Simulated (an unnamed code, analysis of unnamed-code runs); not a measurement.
# monolayer Nb3SBr7 with F_Br, part 3 of 3

We look for the structure, spin, formation energy and gap states of neutral F_Br in monolayer Nb3SBr7. Model: a cell of 44 host atoms with 1 Br taken out and 1 F put in.

unnamed code; plane-wave PAW DFT, PBEsol; supercells relaxed in a periodic cell with vacuum, the primitive cell and the final single points with the Coulomb interaction cut along the normal.

So far, gap on the k-mesh (eV): step 4 (band edges against the vacuum level) 0.827.

### 6. Energies and states on the vacuum scale (continued)

Level of this step: plane-wave PAW DFT, PBEsol, Coulomb cut-off along the normal; single point of a defect in a monolayer on the structure relaxed with PBEsol (unnamed code).

States next to the filling edge at the first k-point, on the run's own zero (eigenstates.tsv). The participation number counts the atoms that a state is spread over, of 44; bands count from 0.

```tsv
spin	band	energy (eV)	occupation	participation	largest share on	share
both	182	-5.597	2.00	14.1	Nb25	0.12
both	183	-5.544	2.00	22.0	Nb12	0.09
both	184	-5.543	2.00	19.6	Nb36	0.11
both	185	-5.447	2.00	15.6	Nb23	0.11
both	186	-5.426	2.00	14.5	Nb1	0.17
both	187	-5.407	2.00	13.4	Nb3	0.16
both	188	-4.603	0.00	16.7	Nb12	0.13
both	189	-4.593	0.00	12.9	Nb36	0.12
both	190	-4.581	0.00	18.5	Nb2	0.12
both	191	-4.447	0.00	11.8	Nb3	0.15
both	192	-3.791	0.00	14.8	Nb23	0.11
```

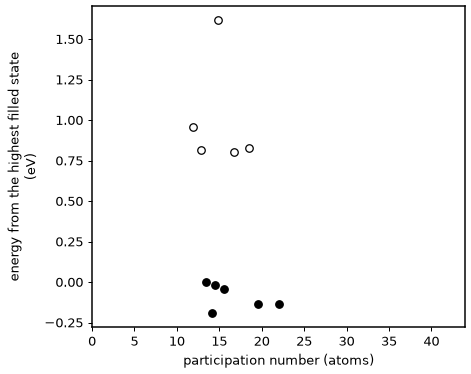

States next to the filling edge at the first k-point: energy against spread. Filled marks are occupied, open marks empty.

Under PBEsol at the zone centre alone, the highest filled state is spread over 13 of 44 atoms, and the lowest empty one, 0.80 eV above it, is spread over 17 of 44 atoms.

Valence electrons by atom (Löwdin), nearest atoms first, with the excess over far atoms of the same element, which can also hold differences between inequivalent host sites (the log counts sites from 0):

```tsv
atom	distance from the centre (Å)	electrons	excess
F5	0.63	7.369	-
Nb3	2.56	12.495	-0.182
Nb13	2.56	12.495	-0.182
Br29	3.44	6.986	-0.072
Br39	3.44	6.986	-0.072
Br19	3.46	7.149	0.090
Br8	3.46	7.149	0.090
Br7	3.49	7.000	-0.059
```

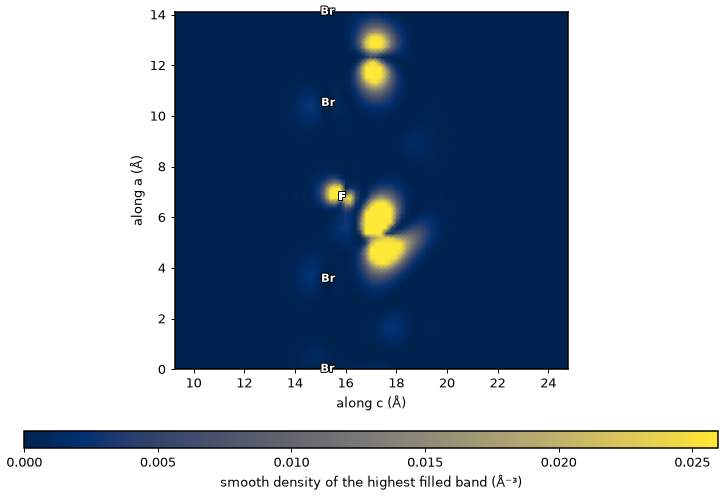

Smooth density of the highest filled band in the ca plane at fractional y = 0.500, through the centre, with atoms of F and Br within 0.45 Å of it. The far vacuum is left out of the map.

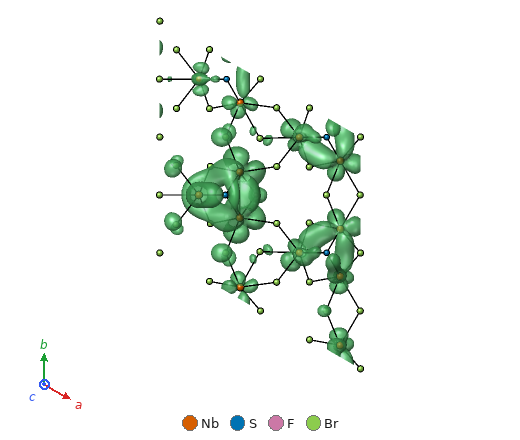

Surface of smooth density of the highest filled band = 0.0061 Å⁻³, which holds about 70 % of the integral of its size. Bonds to atoms that aren't drawn are left out. F lies hidden behind other atoms in this view.

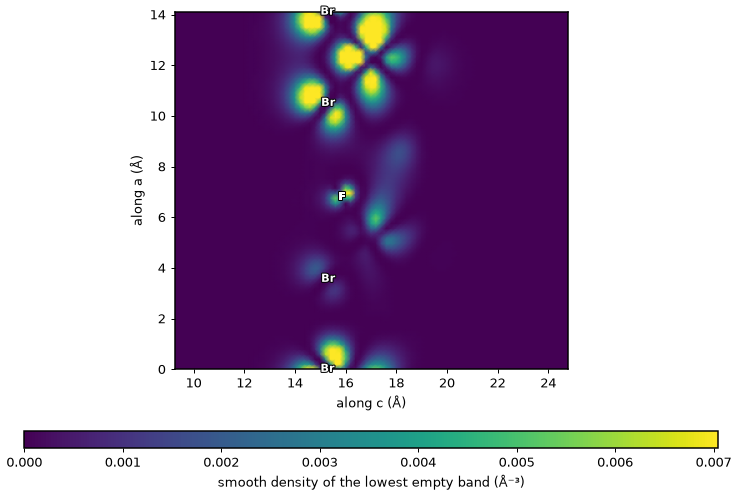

Smooth density of the lowest empty band in the ca plane at fractional y = 0.500, through the centre, with atoms of F and Br within 0.45 Å of it. The far vacuum is left out of the map.

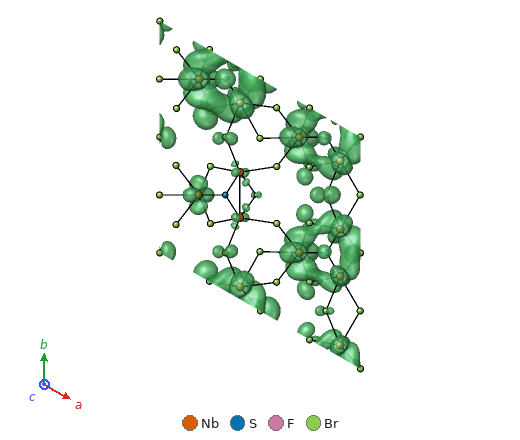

Surface of smooth density of the lowest empty band = 0.005 Å⁻³, which holds about 70 % of the integral of its size. Bonds to atoms that aren't drawn are left out. F lies hidden behind other atoms in this view.

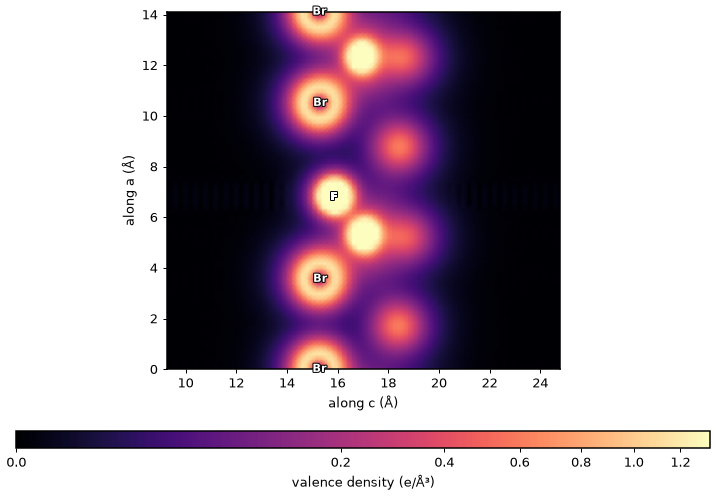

Valence density in the ca plane at fractional y = 0.500, through the centre, with atoms of F and Br within 0.45 Å of it. It is the smooth field of the valence electrons, not physical close to the nuclei. The colour scale is stretched toward low values. The far vacuum is left out of the map.

Formation energy from total energies, with Br (solid Br2 (Cmce)) and F (F2 molecule) as references:

```tsv
total moment (μB)	formation energy (eV)
0	-2.32
```

### 7. Results

| Item | Value |
| --- | --- |
| valence top of the perfect sheet below vacuum | 5.42 eV |
| gap of the perfect sheet (PBEsol) | 0.83 eV |
| largest displacement, common shift taken out | 0.63 Å |
| atoms nearest to the centre | F 0.63, Nb 2.56, Nb 2.56, Br 3.44, Br 3.44, Br 3.46, Br 3.46, Br 3.49, Br 3.49 Å |
| formation energy, elements as references (PBEsol) | -2.32 eV |
| moment of the lowest state among those obtained | 0 μB |
| levels over 0.1 eV inside the gap, on about a quarter of the atoms or fewer | 0 |

In words: Under PBEsol the neutral defect costs -2.32 eV against the perfect sheet and the elements' reference phases, so it is downhill from them, without spin polarisation, the only state obtained. At the first k-point no level inside the gap and clear of its edges is confined to about a quarter of the atoms or fewer. What this leaves open: the images lie 14.1 Å apart in the plane; semilocal functionals make the gap too small and spread bound carriers; Kohn–Sham levels are not transition levels, and excitons, strong in sheets, are left out; the binding of the gas molecule that sets a chemical potential is uncorrected; a free-standing sheet, no substrate.

Measured cost of this study's runs, whether or not they are used above (unnamed code, cutoff 420 eV):

| run | level | formula | atoms | charge | k-mesh | hardware | runs | wall time |
| --- | --- | --- | --- | --- | --- | --- | --- | --- |
| cell relaxation | PBEsol | Br | 4 | 0 | 7×7×3 | 1 thread of Arm Neoverse V2, overloaded host | 1 | 74 s |
| relaxation of atoms | PBEsol | F | 2 | 0 | 1×1×1 | 1 thread of Arm Neoverse V2, shared host | 1 | 45 s |
| cell relaxation | PBEsol | Nb3SBr7 | 11 | 0 | 6×6×1 | 8 threads of Arm Neoverse N1, shared host | 1 | 78 s |
| SCF | PBEsol | Nb3SBr7 | 44 | 0 | 1×1×1 | 8 threads of Arm Neoverse N1, shared host | 1 | 11 s |
| relaxation of atoms | PBEsol | Nb3SBr7 | 44 | 0 | 1×1×1 | 8 threads of Arm Neoverse N1, shared host | 1 | 66 s |
| SCF and bands | PBEsol | Nb3SBr7 | 11 | 0 | 2×2×1 to 4×4×1 | 8 threads of Arm Neoverse N1, shared host | 5 | 20 to 91 s each |
| relaxation of atoms | PBEsol | Nb12S4Br27F | 44 | 0 | 1×1×1 to 2×2×1 | 8 threads of Arm Neoverse N1, shared host | 3 | 92 s to 3.4 min each |
| relaxation of atoms | PBEsol, spin-polarised | Nb12S4Br27F | 44 | -1 to +1 | 1×1×1 | 8 threads of Arm Neoverse N1, shared host | 2 | 5.6 to 13 min each |
| SCF and DOS | PBEsol | Nb12S4Br27F | 44 | 0 | 1×1×1 | 8 threads of Arm Neoverse N1, shared host | 1 | 65 s |
| SCF | PBEsol, spin-polarised | Nb12S4Br27F | 44 | +1 | 1×1×1 | 8 threads of Arm Neoverse N1, shared host | 1 | 2.6 min |
| relaxation of atoms | PBEsol | Nb3SBr6F | 11 | 0 | 3×3×1 | 8 threads of Arm Neoverse N1, shared host | 2 | 14 to 22 s each |
| relaxation of atoms | PBEsol, spin-polarised | Nb3SBr6F | 11 | -1 to +1 | 3×3×1 | 8 threads of Arm Neoverse N1, shared host | 4 | 45 s to 1.7 min each |
| cell relaxation | PBEsol | S | 24 | 0 | 6×3×2 | 1 thread of Arm Neoverse V2, shared host | 1 | 11 min |
| cell relaxation | PBEsol | Nb | 1 | 0 | 16×16×16 | 1 thread of Arm Neoverse V2, overloaded host | 1 | 13 s |

[Logs are printed without paths, hosts, clocks, repeated set-up lines and the standing remarks that a program may print on its own settings, such as how far it seeks lower states.]

[Hosts, paths, dates, database ids (printed as entryN), source tags and the programs' standing remarks are cut or masked in the printed files.]

[Maps of the electrostatic potential energy from the unnamed code leave out the sawtooth potential of an applied field or a dipole correction, so their vacuum need not be flat.]
